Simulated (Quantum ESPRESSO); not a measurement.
# The crystal structure of BaZnAsF

BaZnAsF, tetragonal, space group P4/nmm (No. 129); a = 4.201 Å and c = 9.432 Å. The picture shows the structure after relaxing cell and atoms with PBEsol in Quantum ESPRESSO.

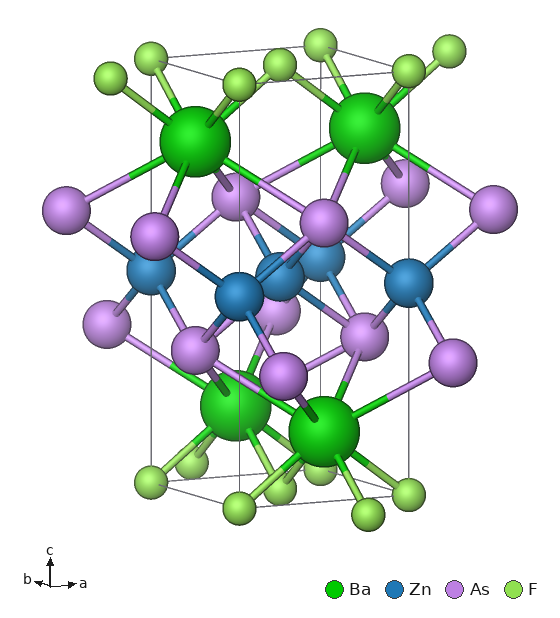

The frame is the conventional cell. Atoms beyond the cell are drawn where they complete the neighbours of those inside.

Each Ba has four F and four As neighbours, four at 2.62 Å and four at 3.41 Å, at the corners of a distorted square antiprism. Each Zn has four As neighbours, 2.57 Å away, at the corners of a regular tetrahedron. The ZnAs₄ tetrahedra share edges and corners with one another. Each As is bound to four Ba and four Zn. Each F is bound to four Ba. Taken together, the bonds run through the whole crystal in three dimensions.

With 2 formula units in a cell of 166.5 Å³ the density is 5.92 g/cm³.

Measured cost: 11 min on 4 MPI ranks of Arm Neoverse V1, shared host (Quantum ESPRESSO's pw.x, cell relaxation, PBEsol, BaZnAsF, 8 atoms, k-mesh 6×6×4, cutoff 612.3 eV).

[This study's Quantum ESPRESSO runs used version 7.5.]
